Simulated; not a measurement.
## Electronic structure of In2O3 in real space

Input file:

```
crystal:
  lattice:
    - [2.7174220114, 1.5689043298, 4.7116311391]
    - [-2.7174220114, 1.5689043298, 4.7116311391]
    - [0.0, -3.1378086596, 4.7116311391]
  atoms:
    - { symbol: In, position: [0.3588751298, 0.3588751298, 0.3588751298] }
    - { symbol: In, position: [0.1411248702, 0.1411248702, 0.1411248702] }
    - { symbol: In, position: [0.6411248702, 0.6411248702, 0.6411248702] }
    - { symbol: In, position: [0.8588751298, 0.8588751298, 0.8588751298] }
    - { symbol: O, position: [0.5454240333, 0.9545759667, 0.25] }
    - { symbol: O, position: [0.25, 0.5454240333, 0.9545759667] }
    - { symbol: O, position: [0.9545759667, 0.25, 0.5454240333] }
    - { symbol: O, position: [0.4545759667, 0.0454240333, 0.75] }
    - { symbol: O, position: [0.75, 0.4545759667, 0.0454240333] }
    - { symbol: O, position: [0.0454240333, 0.75, 0.4545759667] }
basis:
  ecutwfc: 420
kpoints:
  mp_grid: { grid: [6, 6, 6] }
hamiltonian:
  xc: pbe
scf:
  occupations: { method: gaussian, width: 0.02 }
output:
  forces: true
  stress: true
  eigenvalues: true
  write_density: true
  write_potential: true
  elf: true
  volumetric_format: npy
relax:
  adjacent_minimum: "off"
  f_tol: 0.01
  max_steps: 30
  cell: { stress_tol: 0.1, fix: [volume] }
```

Command:

```sh
dft run input.yaml --threads 1 --pin off --max-ram 2560MiB --backend cpu --events-out ev --progress --plain --runs-dir out
```

Below, planes, directions and counts refer to the conventional cell (a = 5.46 Å, b = 5.46 Å, c = 14.02 Å, α = 90.00°, β = 90.00°, γ = 120.00°).

The fields are those of the relaxed geometry.

Space group R-3c; a structure from a database of computed crystals, not necessarily the ambient phase; a generated structure, not necessarily the stable one; changed on purpose from its base cell (volume × 0.91, shape and atoms relaxed); computed pressure about 17 GPa in this cell.

Theory: DFT PBE, scalar-relativistic, plane waves, PAW.

Core electrons are frozen (PAW), and the valence fields are smoothed inside the atomic spheres.

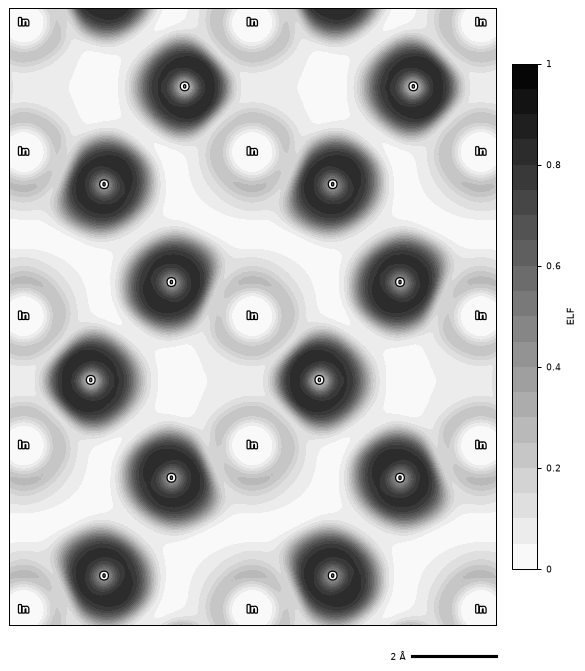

Figure 1. ELF on the (010) plane of the conventional cell.

Question: Read the bonding off the picture.

Answer: Atoms in the plane: In and O. In–O (2.09 Å): the ELF peaks at about 0.80 in the valence shell of O, 0.6 Å from its nucleus, and is about 0.15 at the midpoint (no localised pair shows between them). In–O (2.23 Å): the ELF peaks at about 0.85 in the valence shell of O, 0.6 Å from its nucleus, and is about 0.15 at the midpoint (no shared electron pair shows on this line).

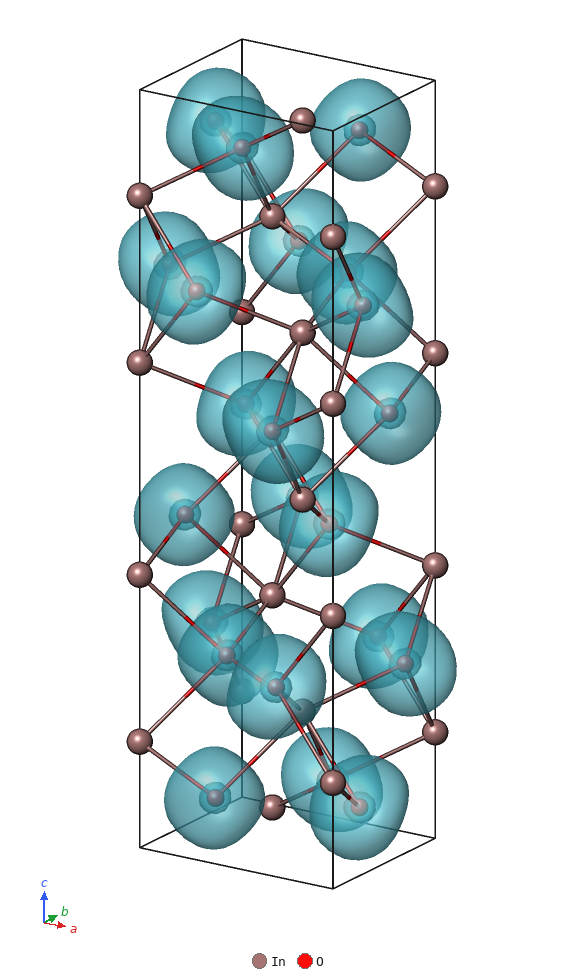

Figure 2. Isosurface of the ELF at 0.6 (cyan), seen slightly off an axis. Core shells and regions of very low density are left out. Sticks mark near contacts.

Question: Where are the electrons localised?

Answer: The surface consists of 18 regions wrapped around O (the valence shell of each), counted in one cell of 30 atoms. Regions shared between cells count once.

Question: Metal or insulator at this level of theory?

Answer: It is gapped, with a Kohn–Sham gap of 1.5 eV on the k-point mesh, an upper bound to the gap of this method.

Cost: the PBE fixed-volume relaxation behind this (10 atoms in its input) needed 82 s on one thread of Intel Xeon at 2.7 GHz, with a peak memory of 0.52 GiB. The host was shared with other jobs. The program was a development build.
